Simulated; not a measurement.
The system is EuGe3Rh, space group I4mm.

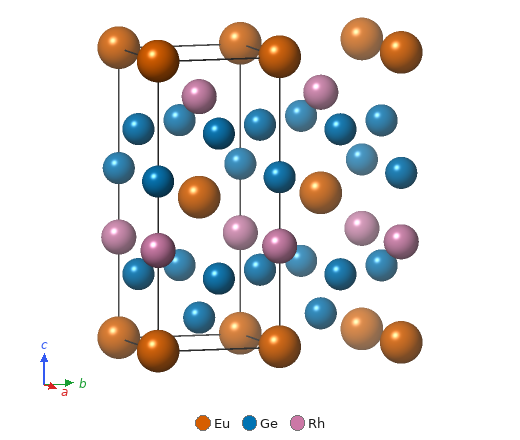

The structure (europium orange, germanium blue, rhodium pink). 1×2×1 conventional cells are drawn. Some periodic images of atoms are drawn too.

Symmetry: I4mm, No. 107, tetragonal system. The conventional cell has a = 4.410 Å, b = 4.410 Å, c = 10.070 Å, α = 90.00°, β = 90.00°, γ = 90.00°. Nearest to Eu lie 12 Ge at 3.23 to 3.41 Å and 5 Rh at 3.48 to 3.49 Å. Ge has 2 Rh at 2.44 Å and 6 Ge at 2.72 to 3.12 Å and 4 Eu at 3.29 to 3.41 Å nearest. Nearest to Ge lie 1 Rh at 2.39 Å and 4 Ge at 2.72 Å and 4 Eu at 3.23 Å. Nearest to Rh lie 5 Ge at 2.39 to 2.44 Å and 5 Eu at 3.48 to 3.49 Å. Farther neighbours are not listed.

```cif
data_structure
_symmetry_space_group_name_H-M 'P 1'
_symmetry_Int_Tables_number 1
_cell_length_a 5.9224
_cell_length_b 5.9224
_cell_length_c 5.9224
_cell_angle_alpha 136.285
_cell_angle_beta 136.285
_cell_angle_gamma 63.541
_cell_volume 97.91
loop_
_atom_site_label
_atom_site_type_symbol
_atom_site_fract_x
_atom_site_fract_y
_atom_site_fract_z
_atom_site_occupancy
Eu1 Eu 0.00196 0.00196 0.00000 1
Ge2 Ge 0.24427 0.74427 0.50000 1
Ge3 Ge 0.74427 0.24427 0.50000 1
Ge4 Ge 0.58654 0.58654 0.00000 1
Rh5 Rh 0.34877 0.34877 0.00000 1
```

Level of theory: PBEsol with U = 7.8 eV on Eu f; plane-wave spin-polarised DFT, collinear, default PAW files, self-consistent single point. Run with cutoff 420 eV, 14×14×14 k-mesh, Fermi-Dirac occupations, smearing width 0.1 eV, search for lower states off, initial order ferro +, supercell matrix ([1, 0, 0], [0, 1, 0], [0, 0, 1]), start orbitals atoms, PAW set soft 2, starting moments 7 0 0 0 0 μB. The run is spin-polarised. Functional: PBEsol with U = 7.8 eV on Eu f. The cell is a computed entry of a database, at its computed volume; whether it is the phase that this substance takes at low temperature was not checked, so the results belong to this structure alone. The program's own search for lower states was off in the run that this rests on. The 4f shell is half filled, so it carries no orbital moment to first order.

**Question.** Predict the site moment.

By Hund's rule a half-filled 4f shell holds seven parallel spins, so Eu carries about 7 μB. The site moments add up to 6.86 μB, near the cell's 7.00 μB; the rest lies between the atoms. Symmetry leaves 4 kinds of site among the 5 atoms, and equivalent atoms carry values of equal size. Of the site moment by atom, the largest in size is 6.92 μB, on Eu1.

Site moment by atom:

| atom | site moment (μB) |
| --- | --- |
| Eu1 | 6.92 |
| Ge2 | -0.01 |
| Ge3 | -0.01 |
| Ge4 | -0.01 |
| Rh5 | -0.03 |

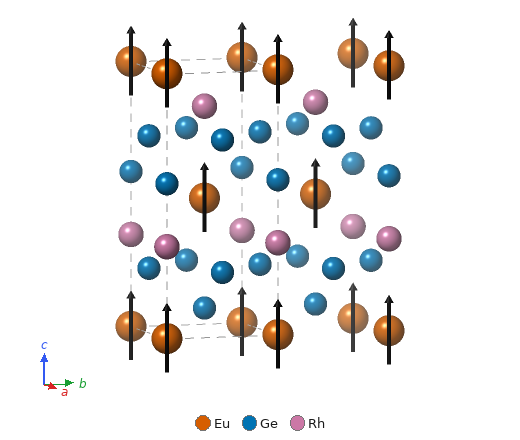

Site moment as arrows, the longest 6.92 μB. Up and down stand for the sign. Arrows give size and sign along the axis of quantisation, drawn up and down the page. 1×2×1 conventional cells are drawn.

Measured cost: 2.3 min on 4 threads of Arm Neoverse V1, shared host (SCF, PBEsol+U, spin-polarised, EuGe3Rh, 5 atoms, k-mesh 14×14×14, cutoff 420 eV).

[Logs and program files are shortened in this print: banners, set-up blocks, solver, clock and traceback lines can be left out without a mark of their own.]

[Logs are printed without paths, hosts, clocks, repeated set-up lines and the standing remarks that a program may print on its own settings, such as how far it seeks lower states.]

[Hosts, paths, dates, database ids (printed as entryN), source tags and the programs' standing remarks are cut or masked in the printed files.]

[Where a cell is said to come from a database of computed structures, the database is the Materials Project.]
